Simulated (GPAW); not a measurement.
**BaF2 (Frankdicksonite): G0W0 on several meshes in GPAW**

How does the mesh move the gap of BaF2 (Frankdicksonite)?

Method: PBE and many-body steps on it, plane waves, in GPAW 26.7.0.

## 1. The starting structure

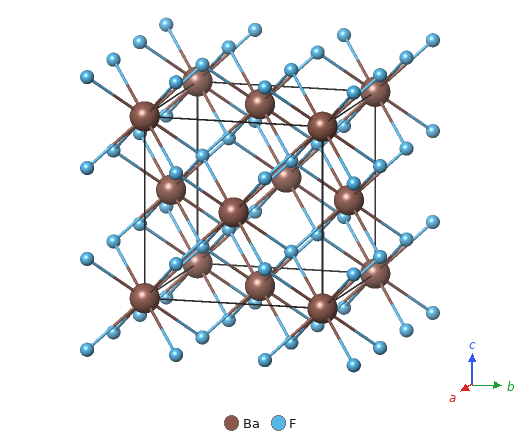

Start, viewed slightly off an axis; barium brown, fluorine blue. This picture shows the conventional cell, with its axes. Some periodic images of atoms are drawn too.

Structure file:

```xyz
3
Lattice="0.0000 3.1001 3.1001 3.1000 0.0000 3.1000 3.1001 3.1001 0.0000" Properties=species:S:1:pos:R:3 pbc="T T T"
Ba    0.0000    0.0000    0.0000
F     1.5500    1.5500    1.5500
F     4.6501    4.6501    4.6501
```

The cell and positions come from the Crystallography Open Database and are kept as given unless a step says otherwise. Spin-orbit coupling is left out unless a step names it.

## 2. Empty states on the mesh, 4×4×4 mesh, 713 bands

This step: GPAW 26.7.0; DFT, PBE, plane waves, PAW.

The sums over transitions need many empty states on a uniform mesh; this step solves for them.

Contents of run.py:

```python
import json
import numpy as np
from gpaw.mpi import world
from gpaw import GPAW

calc = GPAW('gs.gpw').fixed_density(kpts={'size': (4, 4, 4), 'gamma': True},
    parallel={'domain': 1, 'band': 1},
    txt='nscf.txt')
calc.diagonalize_full_hamiltonian(nbands=713)
calc.write('full.gpw', mode='all')
res = {}
kpts = calc.get_ibz_k_points()
res['kpts'] = kpts
res['eigenvalues'] = [calc.get_eigenvalues(kpt=k) for k in range(len(kpts))]
res['n_electrons'] = calc.get_number_of_electrons()

if world.rank == 0:
    with open('result.json', 'w') as f:
        json.dump(res, f, default=lambda x: x.tolist())
```

On the command line:

```sh
> mpirun -n 4 gpaw python run.py
```

Numbers of over 12 decimals in the logs are rounded to 6 here.

Output:

```text
Diagonalizing LCAO Hamiltonian
Converting LCAO to pw mode
convergence criteria:
- Maximum integral of absolute [eigenst]ate change: 4e-08 eV^2 / valence electron
maximum number of iterations: 100

SCF iterations
|iter     |     time |      energy | eigst |  dens |
|iter:   1|  |             | +2.12 |       |
|iter:   2|  |             | +0.83 |       |
|iter:   3|  |             | +0.07 |       |
[...]
|iter:   9|  |             | -6.14 |       |
|iter:  10|  |             | -7.05 |       |
|iter:  11|  |             | -7.97c|       |
SCF steps: 11
  __  _  _
 | _ |_)|_||  |
 |__||  | ||/\| - 26.7.0

Input parameters:
  mode=PW(ecut=600.0),
  convergence={'density': 1e-06, 'bands': -3},
  gpts=array([25, 25, 25]),
  kpts=MonkhorstPack(size=(4, 4, 4), gamma=True),
  maxiter=100,
  nbands=19,
  occupations=Occupations(name='fermi-dirac', width=0.001, fixmagmom=False),
  parallel={'domain': 1, 'band': 1},
  xc=XC(name='PBE')
Matrix size: 1996x1996
# Writing to full.gpw (mode='all')
  [... matrices ...]

timing:  # [seconds]
  Total: 13.323  # ━━━━━━━━━━━━━━━━━━━━━━━━━━━━━━━━━━━━━━━━━━━━━━━━━━━━━━━━━━
```

Wall time 17 s (4 MPI ranks of Intel Xeon Platinum 8488C (Sapphire Rapids), shared host); peak memory 2.1 GiB; 68 s of CPU time.

Numbers from this step:

- gap: 6.783 eV
- k of the valence top: 0.5, 0.25, 0.25
- k of the conduction bottom: 0, 0, 0
- least direct gap: 6.865 eV
- k points computed: 8
- lowest point of the top converged band, above the valence top: 291.5863 eV

On this mesh the gap is 6.783 eV.

## 3. 4×4×4

G0W0 replaces the xc potential by the self-energy, built once from these orbitals. Only a window of levels is corrected, while the sums run over the empty bands that the input names.

This step: G0W0 on PBE, plane waves, PAW.

Contents of run.py:

```python
import json
import numpy as np
from gpaw.mpi import world
from gpaw.response.g0w0 import G0W0

gw = G0W0('full.gpw',
    filename='gw',
    kpts=[0, 4],
    bands=(10, 14),
    ecut=90,
    nbands=115,
    integrate_gamma='WS',
    ppa=True)
gw.calculate()
res = {mode: {k: v for k, v in r.items() if k != 'sigma_eskwn'}
       for mode, r in gw.all_results.items()}

if world.rank == 0:
    with open('result.json', 'w') as f:
        json.dump(res, f, default=lambda x: x.tolist())
```

On the command line:

```sh
> mpirun -n 4 gpaw python run.py
```

Output:

```text
Using integrator: PointIntegrator
FrequencyGridDescriptor(from 0.000+0.000j to 0.000+27.211j eV, 2 points)
Nonperiodic BCs:  [False False False]
Using integrator: PointIntegrator
FrequencyGridDescriptor(from 0.000+0.000j to 0.000+27.211j eV, 2 points)
Nonperiodic BCs:  [False False False]
  ___  _ _ _
 |   || | | |
 | | || | | |
 |__ ||_____|
 |___|

BZ k-points: Symmetries present (total): 48

  [... matrices ...]
64 k-points: 4 x 4 x 4 Monkhorst-Pack grid + [1/8,1/8,1/8]
8 k-points in the irreducible part of the Brillouin zone
       k-points in crystal coordinates                weights
   0:     0.00000000    0.00000000    0.00000000          1/64
   1:     0.25000000    0.25000000    0.00000000          6/64
   2:     0.25000000    0.25000000    0.25000000          8/64
   3:     0.50000000    0.25000000   -0.25000000          6/64
   4:     0.50000000    0.25000000    0.25000000         12/64
   5:     0.50000000    0.50000000    0.00000000          3/64
   6:     0.50000000    0.50000000    0.25000000         24/64
   7:     0.50000000    0.50000000    0.50000000          4/64

Distributing spins, k-points and bands (1 x 2 x 4) over 4 processes
Number of blocks: 1

Quasi particle states:
k-points (IBZ indices): [0, 4]
Band range: (10, 14)
  [... matrices ...]
Computational parameters:
Plane wave cut-off: 90 eV
Number of bands: 115
Coulomb cutoff: None
Broadening: 0.1 eV

fxc modes: GW
Kernel: RPA
Using Godby-Needs plasmon-pole approximation:
  Fitting energy: i*E0, E0 = 1.000 Hartree
Summing all q:

Calculating screened Coulomb potential
No Coulomb truncation
FrequencyGridDescriptor(from 0.000+0.000j to 0.000+27.211j eV, 2 points)
Removing empty qpoint cache files...

Calculating chi0 body with:
    Ground state adapter containing:
    Number of spins: 1
    Number of kpoints: 64
    Number of irreducible kpoints: 8
    Number of completely occupied states: 12
    Number of partially occupied states: 12
    Occupied states memory: 2.861023 M / cpu

    Linear response parametrization:
    q_c: [0.0, 0.0, 0.0]
    Number of frequency points: 2
    Planewave cutoff: 90.0
    Number of bands: 115
    Number of planewaves: 113
    Broadening (eta): 1e-06
    comm.size: 4
    kncomm.size: 4
    blockcomm.size: 1

    Memory estimate of potentially large arrays:
        chi0_wGG: 0.389679 M / cpu
Integrating chi0 body.

Symmetries of q_c:
    Direct symmetries (Uq -> q): 48
    Indirect symmetries (TUq -> q): 0
In total 48 allowed symmetries.

  [... matrices ...]
8 groups of equivalent kpoints. 87.5% reduction.

Integral kind: response function
Integrating chi0 head and wings.

Symmetries of q_c:
    Direct symmetries (Uq -> q): 48
    Indirect symmetries (TUq -> q): 0
In total 48 allowed symmetries.

  [... matrices ...]
8 groups of equivalent kpoints. 87.5% reduction.

Integral kind: response function wings

Calculating chi0 body with:
    Ground state adapter containing:
    Number of spins: 1
    Number of kpoints: 64
    Number of irreducible kpoints: 8
    Number of completely occupied states: 12
    Number of partially occupied states: 12
    Occupied states memory: 2.861023 M / cpu

    Linear response parametrization:
[... the further q-points ...]

Results:
f:      Occupation numbers
eps:     KS-eigenvalues [eV]
vxc:     KS vxc [eV]
exx:     Exact exchange [eV]
sigma:   Self-energies [eV]
dsigma:  Self-energy derivatives
Z:       Renormalization factors
qp:      QP-energies [eV]

k-point 0 (0): (0.000, 0.000, 0.000)                GW
band       f     eps     vxc     exx   sigma  dsigma       Z      qp
                                                                   GW
  10   1.000   1.765 -23.265 -30.716   5.122  -0.256   0.796  -0.090
  11   1.000   1.765 -23.265 -30.716   5.122  -0.256   0.796  -0.090
  12   0.000   8.630  -8.654  -4.777  -3.033  -0.121   0.892   9.382
  13   0.000  11.054 -11.564  -6.287  -3.348  -0.132   0.884  12.758

k-point 1 (4): (0.500, 0.250, 0.250)                GW
band       f     eps     vxc     exx   sigma  dsigma       Z      qp
                                                                   GW
  10   1.000   1.521 -22.599 -29.894   4.919  -0.252   0.799  -0.376
  11   1.000   1.847 -23.589 -30.969   5.100  -0.254   0.797   0.030
  12   0.000  10.046  -9.883  -5.646  -2.952  -0.132   0.883  11.182
  13   0.000  11.043 -12.045  -6.929  -3.187  -0.138   0.879  12.739
```

Elapsed: 29 s, on 4 MPI ranks; peak memory 1.5 GiB.

Numbers from this step:

```
G0W0 gap on the points computed              : 9.353 eV
least direct G0W0 gap on the computed points : 9.473 eV
Z at the valence top                         : 0.7973
Z at the conduction bottom                   : 0.8922
starting gap on the mesh                     : 6.783 eV
k of the valence top                         : 0.5, 0.25, 0.25
k of the conduction bottom                   : 0, 0, 0
```

The gap on the mesh goes from 6.78 eV to 9.35 eV, a correction of +2.57 eV.

## 4. Empty states on the mesh, 6×6×6 mesh, 125 bands

This step: DFT, PBE, plane waves, PAW.

Contents of run.py:

```python
import json
import numpy as np
from gpaw.mpi import world
from gpaw import GPAW

calc = GPAW('gs.gpw').fixed_density(kpts={'size': (6, 6, 6), 'gamma': True},
    nbands=145,
    convergence={'bands': 125},
    txt='nscf.txt')
calc.write('full.gpw', mode='all')
res = {}
kpts = calc.get_ibz_k_points()
res['kpts'] = kpts
res['eigenvalues'] = [calc.get_eigenvalues(kpt=k) for k in range(len(kpts))]
res['n_electrons'] = calc.get_number_of_electrons()

if world.rank == 0:
    with open('result.json', 'w') as f:
        json.dump(res, f, default=lambda x: x.tolist())
```

On the command line:

```sh
> mpirun -n 4 gpaw python run.py
```

Output:

```text
Diagonalizing LCAO Hamiltonian
Converting LCAO to pw mode
convergence criteria:
- Maximum integral of absolute [eigenst]ate change: 4e-08 eV^2 / valence electron
maximum number of iterations: 100

SCF iterations
|iter     |     time |      energy | eigst |  dens |
|iter:   1|  |             | +4.35 |       |
|iter:   2|  |             | +3.16 |       |
|iter:   3|  |             | +2.05 |       |
[...]
|iter:  13|  |             | -7.00 |       |
|iter:  14|  |             | -7.39 |       |
|iter:  15|  |             | -7.75c|       |
SCF steps: 15
  __  _  _
 | _ |_)|_||  |
 |__||  | ||/\| - 26.7.0

Input parameters:
  mode=PW(ecut=600.0),
  convergence={'bands': 125},
  gpts=array([25, 25, 25]),
  kpts=MonkhorstPack(size=(6, 6, 6), gamma=True),
  maxiter=100,
  nbands=145,
  occupations=Occupations(name='fermi-dirac', width=0.001, fixmagmom=False),
  parallel={},
  xc=XC(name='PBE')
# Writing to full.gpw (mode='all')
  [... matrices ...]

timing:  # [seconds]
  Total: 0.063  # ━━━━━━━━━━━━━━━━━━━━━━━━━━━━━━━━━━━━━━━━━━━━━━━━━━━━━━━━━━━
```

It took 24 s on 4 MPI ranks; peak memory 0.84 GiB.

This step gave:

| Quantity | Value |
| --- | --- |
| gap | 6.797 eV |
| k of the valence top | 0.3333, 0.1667, 0.1667 |
| k of the conduction bottom | 0, 0, 0 |
| least direct gap | 6.865 eV |
| k points computed | 16 |
| lowest point of the top converged band, above the valence top | 83.5014 eV |

On this mesh the gap is 6.797 eV.

## 5. 6×6×6

This step: G0W0 on PBE, plane waves, PAW.

Contents of run.py:

```python
import json
import numpy as np
from gpaw.mpi import world
from gpaw.response.g0w0 import G0W0

gw = G0W0('full.gpw',
    filename='gw',
    kpts=[0, 3],
    bands=(10, 14),
    ecut=90,
    nbands=115,
    integrate_gamma='WS',
    ppa=True)
gw.calculate()
res = {mode: {k: v for k, v in r.items() if k != 'sigma_eskwn'}
       for mode, r in gw.all_results.items()}

if world.rank == 0:
    with open('result.json', 'w') as f:
        json.dump(res, f, default=lambda x: x.tolist())
```

On the command line:

```sh
> mpirun -n 4 gpaw python run.py
```

Output:

```text
Using integrator: PointIntegrator
FrequencyGridDescriptor(from 0.000+0.000j to 0.000+27.211j eV, 2 points)
Nonperiodic BCs:  [False False False]
Using integrator: PointIntegrator
FrequencyGridDescriptor(from 0.000+0.000j to 0.000+27.211j eV, 2 points)
Nonperiodic BCs:  [False False False]
  ___  _ _ _
 |   || | | |
 | | || | | |
 |__ ||_____|
 |___|

BZ k-points: Symmetries present (total): 48

  [... matrices ...]
216 k-points: 6 x 6 x 6 Monkhorst-Pack grid + [1/12,1/12,1/12]
16 k-points in the irreducible part of the Brillouin zone
       k-points in crystal coordinates                weights
   0:     0.00000000    0.00000000    0.00000000          1/216
   1:     0.16666667    0.16666667    0.00000000          6/216
   2:     0.16666667    0.16666667    0.16666667          8/216
[...]
9:     0.50000000    0.33333333   -0.16666667         12/216
          ...
  15:     0.50000000    0.50000000    0.50000000          4/216

Distributing spins, k-points and bands (1 x 2 x 4) over 4 processes
Number of blocks: 1

Quasi particle states:
k-points (IBZ indices): [0, 3]
Band range: (10, 14)
  [... matrices ...]
Computational parameters:
Plane wave cut-off: 90 eV
Number of bands: 115
Coulomb cutoff: None
Broadening: 0.1 eV

fxc modes: GW
Kernel: RPA
Using Godby-Needs plasmon-pole approximation:
  Fitting energy: i*E0, E0 = 1.000 Hartree
Summing all q:

Calculating screened Coulomb potential
No Coulomb truncation
FrequencyGridDescriptor(from 0.000+0.000j to 0.000+27.211j eV, 2 points)
Removing empty qpoint cache files...

Calculating chi0 body with:
    Ground state adapter containing:
    Number of spins: 1
    Number of kpoints: 216
    Number of irreducible kpoints: 16
    Number of completely occupied states: 12
[...]
Number of frequency points: 2
    Planewave cutoff: 90.0
    Number of bands: 115
    Number of planewaves: 113
    Broadening (eta): 1e-06
    comm.size: 4
    kncomm.size: 4
    blockcomm.size: 1

    Memory estimate of potentially large arrays:
        chi0_wGG: 0.389679 M / cpu
Integrating chi0 body.

Symmetries of q_c:
    Direct symmetries (Uq -> q): 48
    Indirect symmetries (TUq -> q): 0
In total 48 allowed symmetries.

  [... matrices ...]
16 groups of equivalent kpoints. 92.592593% reduction.

Integral kind: response function
Integrating chi0 head and wings.

Symmetries of q_c:
    Direct symmetries (Uq -> q): 48
    Indirect symmetries (TUq -> q): 0
In total 48 allowed symmetries.

  [... matrices ...]
16 groups of equivalent kpoints. 92.592593% reduction.

Integral kind: response function wings

Calculating chi0 body with:
    Ground state adapter containing:
    Number of spins: 1
    Number of kpoints: 216
    Number of irreducible kpoints: 16
    Number of completely occupied states: 12
    Number of partially occupied states: 12
[... the further q-points ...]

Results:
f:      Occupation numbers
eps:     KS-eigenvalues [eV]
vxc:     KS vxc [eV]
exx:     Exact exchange [eV]
sigma:   Self-energies [eV]
dsigma:  Self-energy derivatives
Z:       Renormalization factors
qp:      QP-energies [eV]

k-point 0 (0): (0.000, 0.000, 0.000)                GW
band       f     eps     vxc     exx   sigma  dsigma       Z      qp
                                                                   GW
  10   1.000   1.765 -23.265 -30.715   5.129  -0.255   0.797  -0.085
  11   1.000   1.765 -23.265 -30.715   5.129  -0.255   0.797  -0.085
  12   0.000   8.630  -8.654  -4.780  -3.030  -0.121   0.892   9.382
[...]
k-point 1 (3): (0.333, 0.167, 0.167)                GW
band       f     eps     vxc     exx   sigma  dsigma       Z      qp
                                                                   GW
[...]
12   0.000   9.897  -9.685  -5.709  -2.921  -0.129   0.886  10.832
  13   0.000  10.903 -11.863  -6.754  -3.203  -0.139   0.878  12.575
```

Elapsed: 2 min, on 4 MPI ranks; peak memory 1.9 GiB.

This step gave:

| Property | Result |
| --- | --- |
| G0W0 gap on the points computed | 9.374 eV |
| least direct G0W0 gap on the computed points | 9.467 eV |
| Z at the valence top | 0.7973 |
| Z at the conduction bottom | 0.8920 |
| starting gap on the mesh | 6.797 eV |
| k of the valence top | 0.3333, 0.1667, 0.1667 |
| k of the conduction bottom | 0, 0, 0 |

Against G0W0 in GPAW (4×4×4 mesh, 115 bands, screening to 90 eV, Godby-Needs plasmon pole), the gap moves by +0.021 eV.

## 6. The runs together

Times are wall times on 4 MPI ranks of Intel Xeon Platinum 8488C (Sapphire Rapids), shared host, good to a factor of about two.

| run | mesh | bands | screening cutoff (eV) | DFT gap (eV) | gap on the mesh (eV) | direct (eV) | time |
| --- | --- | --- | --- | --- | --- | --- | --- |
| 4×4×4 | 4×4×4 | 115 | 90 | 6.783 | 9.353 | 9.473 | 29 s |
| 6×6×6 | 6×6×6 | 115 | 90 | 6.797 | 9.374 | 9.467 | 2 min |

## 7. Results

```
4×4×4        : 9.353 eV
6×6×6        : 9.374 eV
known limits : not at the basis limit; no spin-orbit coupling
```

In words: 6×6×6: +0.021 eV against 4×4×4, +0.015 eV of it in the start. Bands and cutoff are finite, so the gap is not at the basis limit. The miss can reach some tenths of an eV and take either sign; the mesh is an error of its own. These stock PAW sets were not made for GW. In the G0W0 runs levels were corrected at 2 k points alone, so a gap called «on the mesh» is the least over those, and an edge elsewhere would be missed. The many-body steps are scalar-relativistic: spin-orbit coupling is not in them.

[Paths, hosts, dates, memory and timing lines, banners, echoed tables and standing remarks are left out of the program output.]

[Logs are printed without paths, hosts, clocks, repeated set-up lines and the standing remarks that a program may print on its own settings, such as how far it seeks lower states.]

[Runs of the session that timed out or met a known fault of the program may be left out.]

[Hosts, paths, dates, database ids (printed as entryN), source tags and the programs' standing remarks are cut or masked in the printed files.]
